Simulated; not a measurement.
# Infrared lines of SrO

SrO in the cubic space group Fm3̄m, a = 5.064 Å. The modes were computed with LDA by linear response on a 4 × 4 × 4 mesh of wavevectors (a plane-wave cutoff of 420 eV and 8 × 8 × 8 k-points), at the computed lattice constants. Each line is drawn with a width of 10 cm⁻¹, chosen for the plot; the lines are those of transverse modes, and the longitudinal ones of polar modes lie higher.

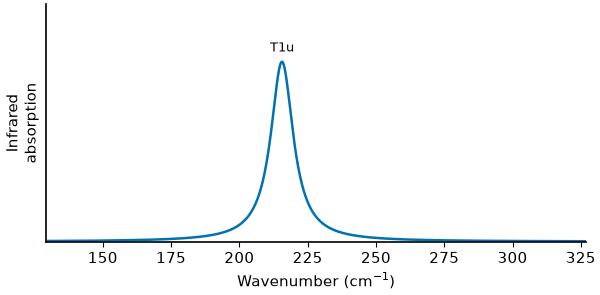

With two atoms in the primitive cell there are 3 optical modes. The two transverse ones lie at 215.6 cm⁻¹; the longitudinal one is lifted by its electric field. The vibrations raise the dielectric constant from 3.88 (electrons alone) to 18.61. By the Lyddane–Sachs–Teller relation the longitudinal partner of the single infrared mode then lies at 472 cm⁻¹.

Measured cost: 41 s on 4 threads of Arm Neoverse V1, shared host (DFPT phonons, LDA, SrO, 2 atoms, k-mesh 8×8×8, cutoff 420 eV, q-mesh 4×4×4).
